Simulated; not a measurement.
**C_N in AlN (P6_3mc), charge −1**

Wanted: the geometry of C_N at charge −1 in AlN (P6_3mc), and the states that it brings. We take a cell of 72 host atoms with 1 N taken out and 1 C put in.

Calculated with an electronic-structure code; plane-wave PAW DFT, r2SCAN; relaxation and single points of a defect supercell at fixed charge in a uniform background.

## 1. Set-up

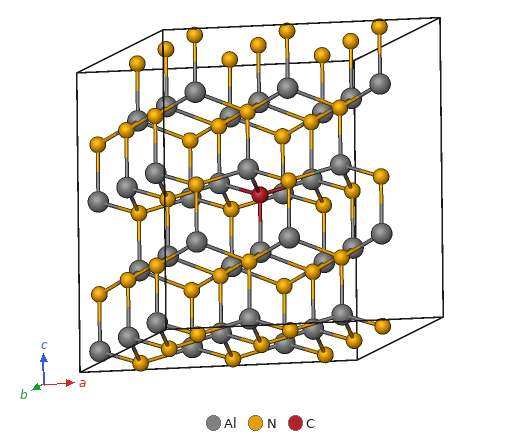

The starting structure, seen slightly off an axis (aluminium grey, nitrogen orange, carbon red). Some periodic images of atoms are drawn too.

The cell holds 72 atoms: 36 Al, 35 N and 1 C. Cell: a = 9.320 Å, b = 9.320 Å, c = 9.956 Å, α = 90.0°, β = 90.0°, γ = 120.0°. It derives from AlN (space group P6_3mc). Nearest the centre at fractional (0.556, 0.444, 0.440): C35 at 0.00 Å, Al26 at 1.89 Å, Al58 at 1.89 Å, Al34 at 1.89 Å, Al33 at 1.90 Å, N28 at 3.07 Å, N32 at 3.07 Å, N60 at 3.07 Å. The cell carries charge −1.

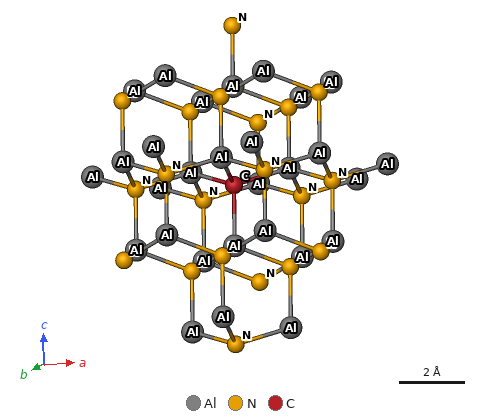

The atoms within 5 Å of the centre.

Structure file:

```xyz
72
Lattice="9.3196 0.0000 0.0000 -4.6598 8.0710 0.0000 0.0000 0.0000 9.9565" Properties=species:S:1:pos:R:3 pbc="T T T"
Al    1.5533    0.8968    2.4852
Al    0.0000    1.7936    4.9743
N     1.5533    0.8968    4.3848
N     0.0000    1.7936    1.8957
Al    1.5533    0.8968    7.4634
Al    0.0000    1.7936    9.9525
N     1.5533    0.8968    9.3631
N     0.0000    1.7936    6.8739
Al    0.0000    3.5871    2.4852
Al   -1.5533    4.4839    4.9743
N     0.0000    3.5871    4.3848
N    -1.5533    4.4839    1.8957
Al    0.0000    3.5871    7.4634
Al   -1.5533    4.4839    9.9525
N     0.0000    3.5871    9.3631
N    -1.5533    4.4839    6.8739
Al   -1.5533    6.2774    2.4852
Al   -3.1065    7.1742    4.9743
N    -1.5533    6.2774    4.3848
N    -3.1065    7.1742    1.8957
Al   -1.5533    6.2774    7.4634
Al   -3.1065    7.1742    9.9525
N    -1.5533    6.2774    9.3631
N    -3.1065    7.1742    6.8739
Al    4.6598    0.8968    2.4852
Al    3.1065    1.7936    4.9743
N     4.6598    0.8968    4.3848
N     3.1065    1.7936    1.8957
Al    4.6598    0.8968    7.4634
Al    3.1065    1.7936    9.9525
N     4.6598    0.8968    9.3631
N     3.1065    1.7936    6.8739
Al    3.1065    3.5871    2.4852
Al    1.5533    4.4839    4.9743
C     3.1065    3.5871    4.3848
N     1.5533    4.4839    1.8957
Al    3.1065    3.5871    7.4634
Al    1.5533    4.4839    9.9525
N     3.1065    3.5871    9.3631
N     1.5533    4.4839    6.8739
Al    1.5533    6.2774    2.4852
Al    0.0000    7.1742    4.9743
N     1.5533    6.2774    4.3848
N     0.0000    7.1742    1.8957
Al    1.5533    6.2774    7.4634
Al    0.0000    7.1742    9.9525
N     1.5533    6.2774    9.3631
N     0.0000    7.1742    6.8739
Al    7.7663    0.8968    2.4852
Al    6.2130    1.7936    4.9743
N     7.7663    0.8968    4.3848
N     6.2130    1.7936    1.8957
Al    7.7663    0.8968    7.4634
Al    6.2130    1.7936    9.9525
N     7.7663    0.8968    9.3631
N     6.2130    1.7936    6.8739
Al    6.2130    3.5871    2.4852
Al    4.6598    4.4839    4.9743
N     6.2130    3.5871    4.3848
N     4.6598    4.4839    1.8957
Al    6.2130    3.5871    7.4634
Al    4.6598    4.4839    9.9525
N     6.2130    3.5871    9.3631
N     4.6598    4.4839    6.8739
Al    4.6598    6.2774    2.4852
Al    3.1065    7.1742    4.9743
N     4.6598    6.2774    4.3848
N     3.1065    7.1742    1.8957
Al    4.6598    6.2774    7.4634
Al    3.1065    7.1742    9.9525
N     4.6598    6.2774    9.3631
N     3.1065    7.1742    6.8739
```

Known beforehand: the electronic dielectric constant, (4.49, 4.49, 4.72), and the static one, (8.15, 8.15, 9.65), computed on the host (DFPT, PBEsol, on the r2SCAN cell), and a cell off the functional's own equilibrium shifts the ionic part.

The cell's shortest repeat is 9.3 Å.

## 2. Geometry, r2SCAN

Each atom starts 0.05 Å or so off its site in a random direction: a symmetric start keeps its symmetry, and would miss off-centre moves and Jahn–Teller distortions. Forces are taken at one point at (¼, ¼, ¼). The cell holds 1 electron more than the neutral one, with a uniform background that keeps it neutral on the whole.

qm1.relax/input.yaml reads:

```yaml
crystal:
  lattice:
    - [9.31956554, 9.0e-08, 0.0]
    - [-4.65978284, 8.07098046, 0.0]
    - [0.0, 0.0, 9.95647772]
  atoms:
    - { symbol: Al, position: [0.22222222, 0.11111111, 0.24960167] }
    - { symbol: Al, position: [0.11111111, 0.22222222, 0.49960167] }
    - { symbol: "N", position: [0.22222222, 0.11111111, 0.44039833] }
    - { symbol: "N", position: [0.11111111, 0.22222222, 0.19039833] }
    - { symbol: Al, position: [0.22222222, 0.11111111, 0.74960167] }
    - { symbol: Al, position: [0.11111111, 0.22222222, 0.99960167] }
    - { symbol: "N", position: [0.22222222, 0.11111111, 0.94039833] }
    - { symbol: "N", position: [0.11111111, 0.22222222, 0.69039833] }
    - { symbol: Al, position: [0.22222222, 0.44444444, 0.24960167] }
    - { symbol: Al, position: [0.11111111, 0.55555556, 0.49960167] }
    - { symbol: "N", position: [0.22222222, 0.44444444, 0.44039833] }
    - { symbol: "N", position: [0.11111111, 0.55555556, 0.19039833] }
    - { symbol: Al, position: [0.22222222, 0.44444444, 0.74960167] }
    - { symbol: Al, position: [0.11111111, 0.55555556, 0.99960167] }
    - { symbol: "N", position: [0.22222222, 0.44444444, 0.94039833] }
    - { symbol: "N", position: [0.11111111, 0.55555556, 0.69039833] }
    - { symbol: Al, position: [0.22222222, 0.77777778, 0.24960167] }
    - { symbol: Al, position: [0.11111111, 0.88888889, 0.49960167] }
    - { symbol: "N", position: [0.22222222, 0.77777778, 0.44039833] }
    - { symbol: "N", position: [0.11111111, 0.88888889, 0.19039833] }
    - { symbol: Al, position: [0.22222222, 0.77777778, 0.74960167] }
    - { symbol: Al, position: [0.11111111, 0.88888889, 0.99960167] }
    - { symbol: "N", position: [0.22222222, 0.77777778, 0.94039833] }
    - { symbol: "N", position: [0.11111111, 0.88888889, 0.69039833] }
    - { symbol: Al, position: [0.55555556, 0.11111111, 0.24960167] }
    - { symbol: Al, position: [0.44444444, 0.22222222, 0.49960167] }
    - { symbol: "N", position: [0.55555556, 0.11111111, 0.44039833] }
    - { symbol: "N", position: [0.44444444, 0.22222222, 0.19039833] }
    - { symbol: Al, position: [0.55555556, 0.11111111, 0.74960167] }
    - { symbol: Al, position: [0.44444444, 0.22222222, 0.99960167] }
    - { symbol: "N", position: [0.55555556, 0.11111111, 0.94039833] }
    - { symbol: "N", position: [0.44444444, 0.22222222, 0.69039833] }
    - { symbol: Al, position: [0.55555556, 0.44444444, 0.24960167] }
    - { symbol: Al, position: [0.44444444, 0.55555556, 0.49960167] }
    - { symbol: C, position: [0.55555556, 0.44444444, 0.44039833] }
    - { symbol: "N", position: [0.44444444, 0.55555556, 0.19039833] }
    - { symbol: Al, position: [0.55555556, 0.44444444, 0.74960167] }
    - { symbol: Al, position: [0.44444444, 0.55555556, 0.99960167] }
    - { symbol: "N", position: [0.55555556, 0.44444444, 0.94039833] }
    - { symbol: "N", position: [0.44444444, 0.55555556, 0.69039833] }
    - { symbol: Al, position: [0.55555556, 0.77777778, 0.24960167] }
    - { symbol: Al, position: [0.44444444, 0.88888889, 0.49960167] }
    - { symbol: "N", position: [0.55555556, 0.77777778, 0.44039833] }
    - { symbol: "N", position: [0.44444444, 0.88888889, 0.19039833] }
    - { symbol: Al, position: [0.55555556, 0.77777778, 0.74960167] }
    - { symbol: Al, position: [0.44444444, 0.88888889, 0.99960167] }
    - { symbol: "N", position: [0.55555556, 0.77777778, 0.94039833] }
    - { symbol: "N", position: [0.44444444, 0.88888889, 0.69039833] }
    - { symbol: Al, position: [0.88888889, 0.11111111, 0.24960167] }
    - { symbol: Al, position: [0.77777778, 0.22222222, 0.49960167] }
    - { symbol: "N", position: [0.88888889, 0.11111111, 0.44039833] }
    - { symbol: "N", position: [0.77777778, 0.22222222, 0.19039833] }
    - { symbol: Al, position: [0.88888889, 0.11111111, 0.74960167] }
    - { symbol: Al, position: [0.77777778, 0.22222222, 0.99960167] }
    - { symbol: "N", position: [0.88888889, 0.11111111, 0.94039833] }
    - { symbol: "N", position: [0.77777778, 0.22222222, 0.69039833] }
    - { symbol: Al, position: [0.88888889, 0.44444444, 0.24960167] }
    - { symbol: Al, position: [0.77777778, 0.55555556, 0.49960167] }
    - { symbol: "N", position: [0.88888889, 0.44444444, 0.44039833] }
    - { symbol: "N", position: [0.77777778, 0.55555556, 0.19039833] }
    - { symbol: Al, position: [0.88888889, 0.44444444, 0.74960167] }
    - { symbol: Al, position: [0.77777778, 0.55555556, 0.99960167] }
    - { symbol: "N", position: [0.88888889, 0.44444444, 0.94039833] }
    - { symbol: "N", position: [0.77777778, 0.55555556, 0.69039833] }
    - { symbol: Al, position: [0.88888889, 0.77777778, 0.24960167] }
    - { symbol: Al, position: [0.77777778, 0.88888889, 0.49960167] }
    - { symbol: "N", position: [0.88888889, 0.77777778, 0.44039833] }
    - { symbol: "N", position: [0.77777778, 0.88888889, 0.19039833] }
    - { symbol: Al, position: [0.88888889, 0.77777778, 0.74960167] }
    - { symbol: Al, position: [0.77777778, 0.88888889, 0.99960167] }
    - { symbol: "N", position: [0.88888889, 0.77777778, 0.94039833] }
    - { symbol: "N", position: [0.77777778, 0.88888889, 0.69039833] }
  host:
    repeats: [3, 3, 2]
    atoms:
      - { symbol: Al, position: [0.66666667, 0.33333333, 0.49920333] }
      - { symbol: Al, position: [0.33333333, 0.66666667, 0.99920333] }
      - { symbol: "N", position: [0.66666667, 0.33333333, 0.88079667] }
      - { symbol: "N", position: [0.33333333, 0.66666667, 0.38079667] }
total_charge: -1
basis:
  ecutwfc: 500
  xc_grid: 2
hamiltonian:
  xc: r2scan
  pseudopotentials: { kind: paw, paw: { folder: soft_1 } }
kpoints:
  mp_grid: { grid: [1, 1, 1], shift: [0.25, 0.25, 0.25] }
scf:
  occupations: { method: fixed }
  max_iter: 80
output:
  forces: true
  charged_corrections:
    epsilon: [4.49, 4.49, 4.72]
    static_epsilon: [8.15, 8.15, 9.65]
    defect_position: [0.555556, 0.444444, 0.440398]
relax:
  f_tol: 0.02
  max_steps: 80
  random_displacement: { amplitude: 0.05, seed: 5746 }
checkpoint:
  write: "../qm1.relax.run"
  compress: false
  write_wavefunctions: true
  write_every: 100000
```

The run is started by

```bash
$ dft run input.yaml --threads 4 --pin off --max-ram 7536MiB --backend cpu --events-out ev --progress --plain --runs-dir out
```

Numbers of over 12 decimals in the logs are rounded to 6 here.

The program printed:

```text
[... repeated set-up lines and file paths are left out, and long positions are rounded to six places ...]
Engine: dft, x86_64-unknown-linux-gnu
Pseudopotentials: kind: paw
Pseudopotential: Al, paw, valence charge 3, recommended cutoff 500 eV (meta_gga), soft_1/Al.paw
Pseudopotential: N, paw, valence charge 5, recommended cutoff 500 eV (meta_gga), soft_1/N.paw
Pseudopotential: C, paw, valence charge 4, recommended cutoff 500 eV (meta_gga), soft_1/C.paw
Functional definition: r2SCAN
  parameter k0 = 0.174
  parameter k1 = 0.065
  parameter a1 = 4.9479
  exchange = r2scan_x(k0 = k0, k1 = k1, a1 = a1)
  correlation = r2scan_c
Crystal: 72 atoms, lattice volume = 748.907 Å³
Basis set: ecut = 500 eV, 18913 PW (Γ), exchange–correlation on 144×144×150 points (8 copies of the dense FFT grid, shifted against one another)
Bands: 216, of which v1, the nominal top of the filled ones, is band 144 counted from 1 (143 counted from 0)
Symmetry: 1 space group operations
k-points: 1
Non-local potential: Al, projectors of the file, l = 0: 2, l = 1: 2, l = 2: 1
Non-local potential: N, projectors of the file, l = 0: 2, l = 1: 2, l = 2: 1
Non-local potential: C, projectors of the file, l = 0: 2, l = 1: 2, l = 2: 1
PAW form: soft (Blöchl's): semilocal exchange-correlation on the pseudo side does not see the compensation charge
PAW frozen core: Al, regenerated for the run's functional (the file was generated under x = pbe(κ = 0.804, μ = 0.219515), c = pbe(β = 0.066725))
PAW frozen core: N, regenerated for the run's functional (the file was generated under x = pbe(κ = 0.804, μ = 0.219515), c = pbe(β = 0.066725))
PAW frozen core: C, regenerated for the run's functional (the file was generated under x = pbe(κ = 0.804, μ = 0.219515), c = pbe(β = 0.066725))
PAW one-centre angular grid: Al, 302 points (default); XC on 160 Gauss nodes
PAW one-centre angular grid: N, 302 points (default); XC on 160 Gauss nodes
PAW one-centre angular grid: C, 302 points (default); XC on 219 of its mesh's 2255 points in the sphere
Initial density: superposition of atomic densities (chi_scale 0.1, normalization cell, long waves kept (reshape's long-wave potential 0.15 eV rms))
Initial wavefunctions: pseudopotential atomic-orbital guess
Functional: x = r2scan, c = r2scan; τ floored in thin density (d = 2e-4 eV/Å³)
SCF iter   1: F=—  HF=-33315.117957 eV  |F-HF|=—  |Δ(HF+E_count)|=         —  Δρ=1.32e-1  dr2=1.68e2  dr2_τ=1.93e1  ethr=3.10e-3  ⟨swp⟩=6.0  Hψ=742  notcnv=0  defer=67
preconditioner: auto → Resta (q_TF=auto, 2.327 Å⁻¹)  ε∞=3.3  [insulator: Δε(μ)=6.810 eV  Ē_g=15.212 eV  n_scr=156 (ndim 8)  ℏωp=23.0 eV  f_vac=0.000  ε∞_Penn≈3.3]
SCF iter   2: F=—  HF=-33274.365666 eV  |F-HF|=—  |Δ(HF+E_count)|=    4.08e1  Δρ=4.65e-2  dr2=1.24e1  dr2_τ=3.50e0  ethr=3.10e-3  ⟨swp⟩=3.0  Hψ=383  notcnv=0  defer=66
SCF iter   3: F=—  HF=-33277.833483 eV  |F-HF|=—  |Δ(HF+E_count)|=    3.47e0  Δρ=2.35e-2  dr2=2.75e0  dr2_τ=1.51e-1  ethr=3.10e-3  ⟨swp⟩=3.0  Hψ=345  notcnv=0  defer=66
SCF iter   4: F=—  HF=-33278.121761 eV  |F-HF|=—  |Δ(HF+E_count)|=   2.88e-1  Δρ=3.16e-3  dr2=6.91e-2  dr2_τ=1.62e-2  ethr=9.54e-4  ⟨swp⟩=3.0  Hψ=364  notcnv=0  defer=68
SCF iter   5: F=—  HF=-33278.113499 eV  |F-HF|=—  |Δ(HF+E_count)|=   8.26e-3  Δρ=8.46e-4  dr2=4.16e-3  dr2_τ=5.87e-4  ethr=2.40e-5  ⟨swp⟩=2.0  Hψ=262  notcnv=0  defer=70
SCF iter   6: F=—  HF=-33278.113802 eV  |F-HF|=—  |Δ(HF+E_count)|=   3.03e-4  Δρ=2.31e-4  dr2=3.98e-4  dr2_τ=4.04e-5  ethr=1.44e-6  ⟨swp⟩=2.0  Hψ=335  notcnv=0  defer=70
SCF iter   7: F=—  HF=-33278.113867 eV  |F-HF|=—  |Δ(HF+E_count)|=   6.49e-5  Δρ=8.68e-5  dr2=5.67e-5  dr2_τ=8.18e-6  ethr=1.38e-7  ⟨swp⟩=2.0  Hψ=290  notcnv=0  defer=70
SCF iter   8: F=-33278.113860 eV  HF=-33278.113860 eV  |F-HF|=1.99e-7  |Δ(HF+E_count)|=   6.44e-6  Δρ=1.70e-5  dr2=1.69e-6  dr2_τ=2.43e-7  ethr=3.47e-9  ⟨swp⟩=4.0  Hψ=576  notcnv=0
SCF 1 converged in 8 iterations: F = -33278.113860 eV  dr2 = 1.69e-6
  greatest PAW one-centre occupation: 0.802 electrons in one spin orbital (limit 2), on the N atom at site 66 (counted from 0), in its partial waves of l = 0
relax step   1: F+E_penalty+E_count = -33278.11386022 eV  Δ(F+E_penalty+E_count) = +0.000e0 eV  max|allowed force component| = 1.981e0 eV/Å  Δτ_max = 0.0000 Å  (8 SCF iters, dr2 threshold 1.00e-5 eV, accepted)
[...]
relax step   2: F+E_penalty+E_count = -33279.73649306 eV  Δ(F+E_penalty+E_count) = -1.623e0 eV  max|allowed force component| = 8.919e-1 eV/Å  Δτ_max = 0.0733 Å  (6 SCF iters, dr2 threshold 1.00e-4 eV, accepted)
relax step   3: F+E_penalty+E_count = -33280.37068709 eV  Δ(F+E_penalty+E_count) = -6.342e-1 eV  max|allowed force component| = 5.175e-2 eV/Å  Δτ_max = 0.0430 Å  (5 SCF iters, dr2 threshold 4.97e-5 eV, accepted)
relax step   4: F+E_penalty+E_count = -33280.37055943 eV  Δ(F+E_penalty+E_count) = +1.277e-4 eV  max|allowed force component| = 4.304e-2 eV/Å  Δτ_max = 0.0049 Å  (6 SCF iters, rejected (line search))
relax step   5: F+E_penalty+E_count = -33280.37069139 eV  Δ(F+E_penalty+E_count) = -4.304e-6 eV  max|allowed force component| = 5.139e-2 eV/Å  Δτ_max = 0.0000 Å  (6 SCF iters, accepted)
relax step   6: F+E_penalty+E_count = -33280.37055005 eV  Δ(F+E_penalty+E_count) = +1.413e-4 eV  max|allowed force component| = 4.295e-2 eV/Å  Δτ_max = 0.0050 Å  (6 SCF iters, rejected (line search))
[...]
relax step   7: F+E_penalty+E_count = -33280.37199475 eV  Δ(F+E_penalty+E_count) = -1.303e-3 eV  max|allowed force component| = 1.242e-2 eV/Å  Δτ_max = 0.0024 Å  (6 SCF iters, accepted)
NSCF: frozen V_eff on 1 k-points
the band table was solved once a step of the walk had ended and its energy, with any forces and stress, was formed, with the checks that follow a solve (1200 applications of the Hamiltonian). They found nothing against the state; [...]
iter 1 solved again at ethr=2.32e-12 eV; its pass at ethr=3.10e-3 eV (dr2=6.67e-9 eV) is discarded
SCF iter   1: F=—  HF=-33280.371995 eV  |F-HF|=—  |Δ(HF+E_count)|=         —  Δρ=9.30e-7  dr2=6.54e-9  dr2_τ=3.21e-10  ethr=2.32e-12  ⟨swp⟩=1.0  Hψ=602  notcnv=0
SCF iter   2: F=-33280.371995 eV  HF=-33280.371995 eV  |F-HF|=7.35e-10  |Δ(HF+E_count)|=  5.09e-11  Δρ=5.04e-7  dr2=1.81e-9  dr2_τ=7.17e-11  ethr=2.27e-12  ⟨swp⟩=2.0  Hψ=364  notcnv=0
SCF 8 converged in 2 iterations: F = -33280.371995 eV  dr2 = 1.81e-9
NSCF: frozen V_eff on 1 k-points
the band table was solved once a step of the walk had ended and its energy, with any forces and stress, was formed, with the checks that follow a solve (782 applications of the Hamiltonian). They found nothing against the state; [...]
SCF converged after 2 iterations
Free energy (F): -33280.371995 eV
Harris-Foulkes:  -33280.371995 eV  (|F-HF|=7.35e-10)
Internal energy: -33280.371995 eV  (E = F + TS)
E sigma→0 (E₀):  -33280.371995 eV
Fermi energy:    7.671616 eV
--- Per-component energies (eV) ---
  E_band       = 424.063602
  E_kinetic    = 5655.591580
  E_local      = -7482.204276  (includes V_loc(G=0)·N_el)
  E_nonlocal   = 1562.842851
  E_hartree    = 2788.748187
  E_xc         = -3466.152558
  E_vxc        = -4240.788949  (∫ρ·V_xc dr)
  E_paw        = -21752.856841  (= ΣΔE_a)
  E_vpaw       = -874.389772  (= ΣTr[D̂ρ^β])
  E_aug_tail   = 0.000449  (compensation charges beyond the density's cutoff)
  E_vtau       = 225.515432  (kinetic-family band-sum trace: ∫τ·v_τ [+ j·A + Jᵃ·Aᵃ] dr)
  E_ewald      = -10583.117954
  E_core_change = -3.223433  (= ΣΔE_core)
  E_smearing   = -0.000000  (= −TS)
  E_closure    = -0.000000  (closes the sum)
  E_deformation_potential = -17.258501  (in the stress; not in F)
  Σ components = -33280.371995   (vs F -33280.371995, Δ=0.00e0)
--- Forces (eV/Å), atoms counted from 1 ---
  atom   1  Al    -0.00143564     0.00249581     0.00750870
  atom   2  Al     0.00181523    -0.00258934     0.00126730
  [... 23 atoms left out ...]
  atom  26  Al     0.00076530     0.00214239     0.01290362
  [... 1 atom left out ...]
  atom  28  N      0.00207989     0.00304550     0.00247453
  [... 3 atoms left out ...]
  atom  32  N     -0.00515141    -0.00152787    -0.00529284
  atom  33  Al     0.00562016     0.00334916     0.00154524
  atom  34  Al     0.00165960    -0.00089747     0.00466559
  atom  35  C     -0.00236371     0.00265646    -0.00673486
  [... 4 atoms left out ...]
  atom  40  N      0.00123616    -0.00027318    -0.00855342
  [... 17 atoms left out ...]
  atom  58  Al     0.00127838    -0.00049135     0.00703411
  [... 1 atom left out ...]
  atom  60  N     -0.00401271     0.00105607    -0.00004542
  [... 3 atoms left out ...]
  atom  64  N     -0.00169539    -0.00023949    -0.00169490
  [... 8 atoms left out ...]
  max |Σ_I F_I| component: 3.47e-2 eV/Å
--- Charged-cell corrections in eV (Makov–Payne, q = -1.000 e, ε = [8.150, 8.150, 9.650]) ---
  F (periodic)     = -33280.371995  (uncorrected; the corrections below are reported, never added to it)
  E_corr1          = +0.262777  (monopole, q²α_M/2ε̄L, of the cell on which ε is isotropic)
  F Makov-Payne    = -33280.109217  (F + E_corr1; no measured alignment; for a localised charge, not one spread in a band: unchecked)
  no potential alignment in this run, which stands beside a crystal: run the host's input off dft write-host-input, and read the two finished runs by dft place-levels (neither reads a slab, a wire or a sheet, whose cell leaves a vacuum)
--- Band table (eV) ---
  k-point 0: bands = ["-8.7952", "-8.5061", "-8.4154", "-8.3290", [... 208 left out ...] "17.7496", "17.7961", "17.8594", "17.8914"]
--- Relaxed structure (7 steps of the walk, 5 accepted, 0 SCFs on fresh bases) ---
  F+E_penalty+E_count = -33280.37199475 eV   max|allowed force component| = 1.242e-2 eV/Å
  atoms:
    - { symbol: Al, position: [0.223585, 0.111772, 0.250589] }
    - { symbol: Al, position: [0.112542, 0.223128, 0.499245] }
    [... 23 atoms left out ...]
    - { symbol: Al, position: [0.444562, 0.222479, 0.500506] }
    [... 1 atom left out ...]
    - { symbol: N, position: [0.443745, 0.220548, 0.186741] }
    [... 3 atoms left out ...]
    - { symbol: N, position: [0.442693, 0.218229, 0.693539] }
    - { symbol: Al, position: [0.555389, 0.444499, 0.251691] }
    - { symbol: Al, position: [0.444285, 0.555653, 0.500610] }
    - { symbol: C, position: [0.555278, 0.444755, 0.442947] }
    [... 4 atoms left out ...]
    - { symbol: N, position: [0.442455, 0.557374, 0.693606] }
    [... 17 atoms left out ...]
    - { symbol: Al, position: [0.777566, 0.555549, 0.500537] }
    [... 1 atom left out ...]
    - { symbol: N, position: [0.779410, 0.556205, 0.186800] }
    [... 3 atoms left out ...]
    - { symbol: N, position: [0.781870, 0.557486, 0.693532] }
    [... 8 atoms left out ...]
```

It took 66 s on 4 threads of AMD EPYC 7R13 (Zen 3), shared host; peak memory 1.7 GiB.

[end of part 1 of 3]

[Logs are printed without paths, hosts, clocks, repeated set-up lines and the standing remarks that a program may print on its own settings, such as how far it seeks lower states.]

[Hosts, paths, dates, database ids (printed as entryN), source tags and the programs' standing remarks are cut or masked in the printed files.]

[A defect's name tells the site on which it was built; relaxed atoms can leave that site.]

[For some hosts the program warned that the k-mesh of the response run may be too coarse for force constants and the static dielectric constant; such warnings are not shown here.]
